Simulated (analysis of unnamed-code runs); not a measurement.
# Polaron hop: hole on O in GdTaO₄

In GdTaO₄ (P2/c) one electron was removed, and the hole traps itself on an O atom with the lattice distorted round it. The picture follows the energy (PBEsol+U, 48 atoms) while all atoms move in a straight line from the structure with the hole on one atom to that with it on another, 2.8 Å away, keeping the lowest state found at each point.

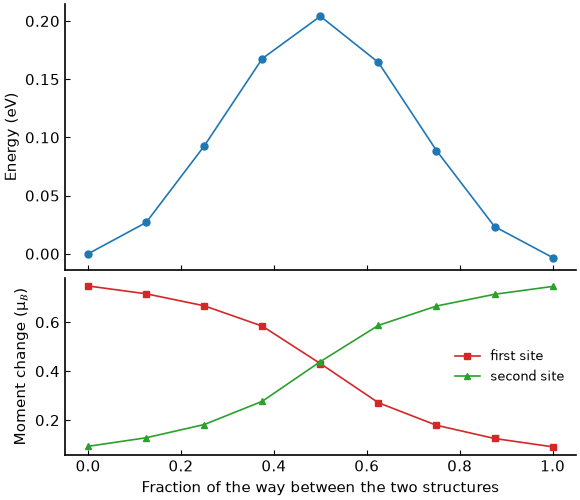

The energy rises to 0.20 eV halfway, and both ends are alike. At the start the hole sits on the first O atom, whose moment differs from that in the host by 0.75 μB; at the end it sits on the second. At the top both atoms share it (0.43 and 0.44 μB). The straight line between the structures isn't the lowest path, and only a few of its points were run, so this is a rough figure for the barrier. Both the trapping and the barrier depend on the U that was chosen. Whether GdTaO₄ takes this structure at room conditions isn't tested here.

Unless a measurement is named, the values are calculated.

Measured cost of this study's runs, whether or not they are used above (PBEsol+U, spin-polarised, GdTaO4, cutoff 420 eV), all on 4 threads of Arm Neoverse V1, shared host:

| run | atoms | charge | k-mesh | runs | wall time |
| --- | --- | --- | --- | --- | --- |
| cell relaxation | 12 | 0 | 6×5×5 | 1 | 6 min |
| relaxation of atoms | 48 | 0 | 1×1×1 | 1 | 50 s |
| relaxation of atoms | 48 | +1 | 1×1×1 | 2 | 2.9 to 3 min each |
| SCF, from a saved state | 48 | +1 | 1×1×1 | 10 | 16 to 21 s each |
| SCF | 48 | +1 | 1×1×1 | 1 | 18 s |

Each time is that of one step. Some steps read the files of earlier runs, which need not all be listed here.
